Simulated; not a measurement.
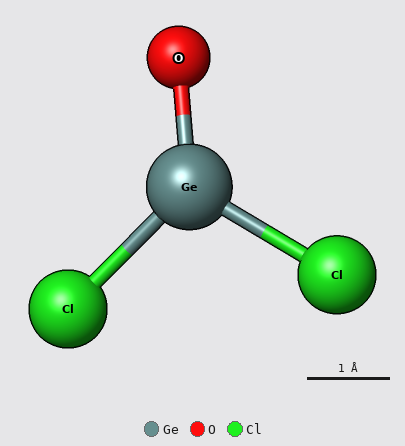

**Figure 1.** The structure as given in the input (ball-and-stick view, seen at a tilt). Sticks mark near contacts. Bond lengths as drawn: Cl–Ge 2.12 to 2.15 Å and Ge–O 1.64 Å.

# Geometry relaxation, with input and output: GeCl₂O

- system: GeCl₂O
- method: RKS PBE0-D4/def2-TZVP

Figures and captions count atoms from 1; the log counts them from 0 in places.

The input
```yaml
crystal:
  periodic: [false, false, false]
  atoms:
    - {symbol: Ge, position_ang: [0.530103, 0.274371, 0.661286]}
    - {symbol: O, position_ang: [1.962235, -0.251628, 0.067806]}
    - {symbol: Cl, position_ang: [-0.046478, 2.297877, 0.952029]}
    - {symbol: Cl, position_ang: [-0.753374, -0.870940, 1.943116]}
basis:
  gaussian: {orbitals: def2-TZVP}
hamiltonian: {xc: pbe0, dispersion: d4}
relax: {f_tol: 0.005, max_steps: 200}
```

Launched with:
```bash
dft run in.yaml --threads 8 --pin off --events-out ev --progress --plain --max-ram 19148MiB
```

Log
```
Functional definition: PBE0
  name "PBE0"
  cite "Adamo & Barone, J. Chem. Phys. 110, 6158 (1999) doi:10.1063/1.478522"
  cite "Perdew, Burke & Ernzerhof, Phys. Rev. Lett. 77, 3865 (1996) doi:10.1103/PhysRevLett.77.3865"
  parent pbe
  parameter a = 0.25
  parameter kappa = 0.804
  parameter beta = 0.06672455060314922
  exchange = (1 - a)*pbe_x(kappa = kappa, mu = beta*pi^2/3) + a*exact_x
  correlation = pbe_c(beta = beta)
1088 factors; their error is unknown
mean field evaluation 1: about -83587.0197 eV, gradient 6.9e1 eV
mean field evaluation 2: about -83470.5523 eV, gradient 2.0e2 eV
mean field evaluation 4: about -83595.0850 eV, gradient 1.9e1 eV
mean field evaluation 8: about -83595.6967 eV, gradient 1.6e-1 eV
mean field evaluation 16: about -83596.0472 eV, gradient 3.6e-4 eV
mean field -83596.04721814 eV, -3072.0980718307 hartree, gradient 3.2e-5 eV, S^2 0.000000; 0 other end points of the search recorded, 0 dependent functions left out
the calculation of the forces begins
reference -83596.04724196 eV, -3072.0980727060 hartree; 37, 37 occupied and 116, 116 virtual orbitals, 1088 factors
relax step   1: F+E_penalty+E_count = -83596.16089630 eV  Δ(F+E_penalty+E_count) = +0.000e0 eV  max|allowed force component| = 8.845e-1 eV/Å  Δτ_max = 0.0000 Å  (30 SCF iters, accepted)
these checks for a lower state are left out or cut short: starts, cluster_reference, orbital_swaps, neighbouring_geometries, increment
1088 factors; their error is unknown
mean field -83596.11848138 eV, -3072.1006907063 hartree, gradient 1.5e-5 eV, S^2 0.000000; 0 other end points of the search recorded, 0 dependent functions left out
the calculation of the forces begins
reference -83596.11850540 eV, -3072.1006915890 hartree; 37, 37 occupied and 116, 116 virtual orbitals, 1088 factors
relax step   2: F+E_penalty+E_count = -83596.23153375 eV  Δ(F+E_penalty+E_count) = -7.064e-2 eV  max|allowed force component| = 1.055e0 eV/Å  Δτ_max = 0.1964 Å  (37 SCF iters, accepted)
these checks for a lower state are left out or cut short: starts, cluster_reference, orbital_swaps, neighbouring_geometries, increment
1088 factors; their error is unknown
mean field evaluation 32: about -83596.1525 eV, gradient 5.5e-4 eV
mean field -83596.15252281 eV, -3072.1019417059 hartree, gradient 1.3e-5 eV, S^2 0.000000; 0 other end points of the search recorded, 0 dependent functions left out
the calculation of the forces begins
reference -83596.15254672 eV, -3072.1019425847 hartree; 37, 37 occupied and 116, 116 virtual orbitals, 1088 factors
relax step   3: F+E_penalty+E_count = -83596.26668782 eV  Δ(F+E_penalty+E_count) = -3.515e-2 eV  max|allowed force component| = 9.467e-2 eV/Å  Δτ_max = 0.0375 Å  (32 SCF iters, accepted)
these checks for a lower state are left out or cut short: starts, cluster_reference, orbital_swaps, neighbouring_geometries, increment
1088 factors; their error is unknown
mean field -83596.15311851 eV, -3072.1019635976 hartree, gradient 9.6e-6 eV, S^2 0.000000; 0 other end points of the search recorded, 0 dependent functions left out
the calculation of the forces begins
reference -83596.15314245 eV, -3072.1019644773 hartree; 37, 37 occupied and 116, 116 virtual orbitals, 1088 factors
relax step   4: F+E_penalty+E_count = -83596.26712450 eV  Δ(F+E_penalty+E_count) = -4.367e-4 eV  max|allowed force component| = 1.162e-1 eV/Å  Δτ_max = 0.0099 Å  (31 SCF iters, accepted)
these checks for a lower state are left out or cut short: starts, cluster_reference, orbital_swaps, neighbouring_geometries, increment
1088 factors; their error is unknown
mean field -83596.15343202 eV, -3072.1019751188 hartree, gradient 9.0e-6 eV, S^2 0.000000; 0 other end points of the search recorded, 0 dependent functions left out
the calculation of the forces begins
reference -83596.15345595 eV, -3072.1019759982 hartree; 37, 37 occupied and 116, 116 virtual orbitals, 1088 factors
relax step   5: F+E_penalty+E_count = -83596.26748577 eV  Δ(F+E_penalty+E_count) = -3.613e-4 eV  max|allowed force component| = 1.713e-3 eV/Å  Δτ_max = 0.0042 Å  (32 SCF iters, accepted)
1088 factors; their error is unknown
mean field evaluation 64: about -83596.1534 eV, gradient 2.0e-3 eV
```

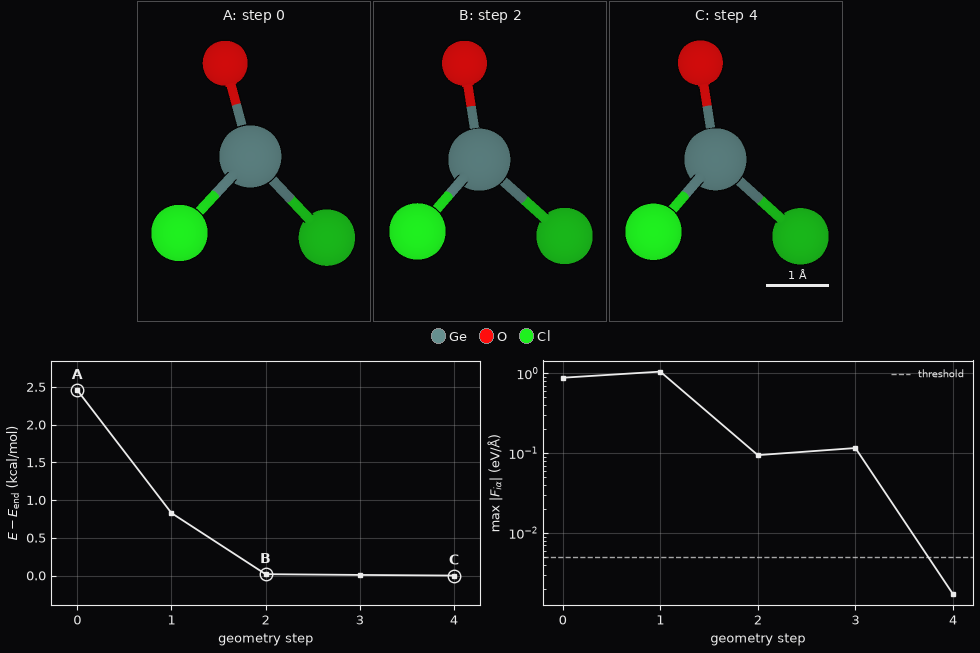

**Figure 2.** Frames of the relaxation (ball-and-stick view, seen at a tilt) above the curves, on which the letters mark them (the first geometry is step 0 here and step 1 in the log).

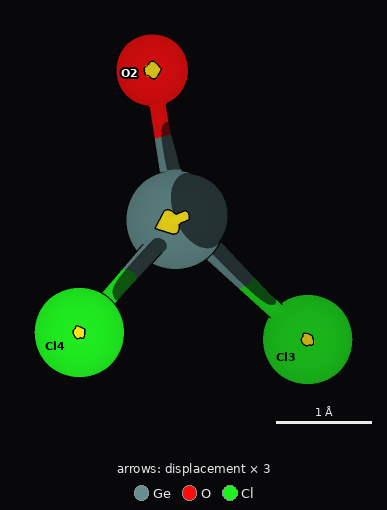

**Figure 3.** Start (faint) and end (solid) with the displacements as yellow arrows, magnified 3 times (ball-and-stick view, seen at a tilt). The two geometries are laid on each other by the best rigid fit. The energy falls by 2.46 kcal/mol in 4 geometry steps. The largest force component goes from 0.88 to 0.0017 eV/Å. The largest move after the best rigid fit is that of Ge1, 0.16 Å. Largest moves by element: Ge 0.16 Å, O 0.07 Å, Cl 0.05 Å. Among the contacts that change: Ge1–Cl4 2.145 → 2.109 Å, Ge1–Cl3 2.124 → 2.109 Å, Ge1–O2 1.637 → 1.623 Å. (Atoms are counted from 1 in the order of the input.)

```
mean field -83596.15343202 eV, -3072.1019751188 hartree, gradient 1.1e-5 eV, S^2 0.000000; 1 other end points of the search recorded, 0 dependent functions left out
the calculation of the forces begins
reference -83596.15345595 eV, -3072.1019759982 hartree; 37, 37 occupied and 116, 116 virtual orbitals, 1088 factors
Total energy: -83596.26750970 eV, -3072.1061673963 hartree
Atom 0 at     0.603449     0.288291     0.798049 Å, force    -0.001604    -0.000068     0.001528 eV/Å
Atom 1 at     1.916691    -0.251716     0.012212 Å, force     0.001367    -0.000443    -0.001034 eV/Å
Atom 2 at    -0.060449     2.286809     0.911818 Å, force    -0.000354    -0.001202     0.000307 eV/Å
Atom 3 at    -0.767205    -0.873704     1.902158 Å, force     0.000590     0.001713    -0.000802 eV/Å
Dipole moment:    -0.458049     0.188423     0.274037 e Å
```

Trajectory as extended XYZ (Å, eV, eV/Å), 5 frames, from step=1 to step=5
```
4
Properties=species:S:1:pos:R:3:forces:R:3 step=1 energy=-83596.16090
Ge    0.5301    0.2744    0.6613    0.5054  -0.1533   0.8845
O     1.9622   -0.2516    0.0678   -0.6775   0.1608  -0.1119
Cl   -0.0465    2.2979    0.9520   -0.0313  -0.2546  -0.2514
Cl   -0.7534   -0.8709    1.9431    0.2034   0.2470  -0.5213
4
Properties=species:S:1:pos:R:3:forces:R:3 step=2 energy=-83596.23153
Ge    0.6181    0.2985    0.8352    0.6839  -0.4486  -0.7141
O     1.9238   -0.2612   -0.0127   -1.0551   0.4882   0.7922
Cl   -0.0658    2.3089    0.8983    0.1025  -0.3029   0.0619
Cl   -0.7837   -0.8966    1.9035    0.2687   0.2633  -0.1399
4
Properties=species:S:1:pos:R:3:forces:R:3 step=3 energy=-83596.26669
Ge    0.6011    0.2906    0.8027    0.0529  -0.0335  -0.0485
O     1.9110   -0.2501    0.0142    0.0621  -0.0218  -0.0295
Cl   -0.0563    2.2856    0.9083   -0.0436   0.0947   0.0187
Cl   -0.7632   -0.8765    1.8990   -0.0714  -0.0393   0.0593
4
Properties=species:S:1:pos:R:3:forces:R:3 step=4 energy=-83596.26712
Ge    0.6054    0.2866    0.7947   -0.1162   0.0577   0.0816
O     1.9192   -0.2523    0.0117    0.0430  -0.0199  -0.0312
Cl   -0.0627    2.2876    0.9139    0.0277  -0.0654  -0.0116
Cl   -0.7693   -0.8722    1.9040    0.0454   0.0276  -0.0387
4
Properties=species:S:1:pos:R:3:forces:R:3 step=5 energy=-83596.26749
Ge    0.6034    0.2883    0.7980   -0.0016  -0.0001   0.0015
O     1.9167   -0.2517    0.0122    0.0014  -0.0004  -0.0010
Cl   -0.0604    2.2868    0.9118   -0.0004  -0.0012   0.0003
Cl   -0.7672   -0.8737    1.9022    0.0006   0.0017  -0.0008
```

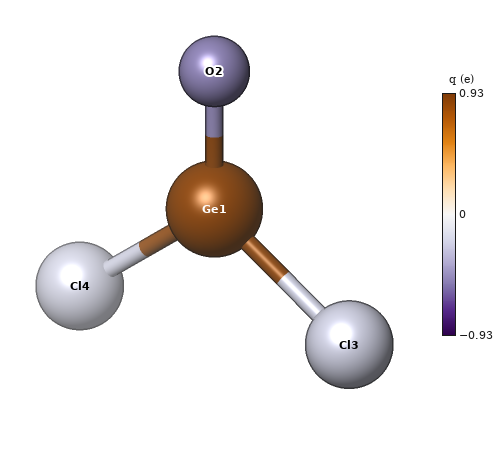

**Figure 4.** Mulliken charges, as the colour of each atom (ball-and-stick view, seen at a tilt; atoms are numbered from 1 in the order of the input; Mulliken charges depend strongly on the basis). By element: Ge +0.88, O −0.48 and Cl −0.20 e.

Results in brief

```json
{"quantity": "outcome", "value": "converged"}
{"quantity": "total energy", "value": "−83596.2675 eV"}
{"quantity": "mean-field energy", "value": "−83596.1535 eV"}
{"quantity": "dispersion energy", "value": "−0.1141 eV"}
{"quantity": "SCF solution under orbital rotations", "value": "stable"}
{"quantity": "largest force (length of the vector) at the end", "value": "0.002 eV/Å"}
{"quantity": "dipole moment", "value": "2.72 D"}
{"quantity": "hardware", "value": "8 threads of Intel Xeon, 31 GiB of memory available, shared host"}
{"quantity": "wall time", "value": "3.7 s (CPU time 23 s)"}
{"quantity": "peak memory", "value": "0.53 GiB"}
```
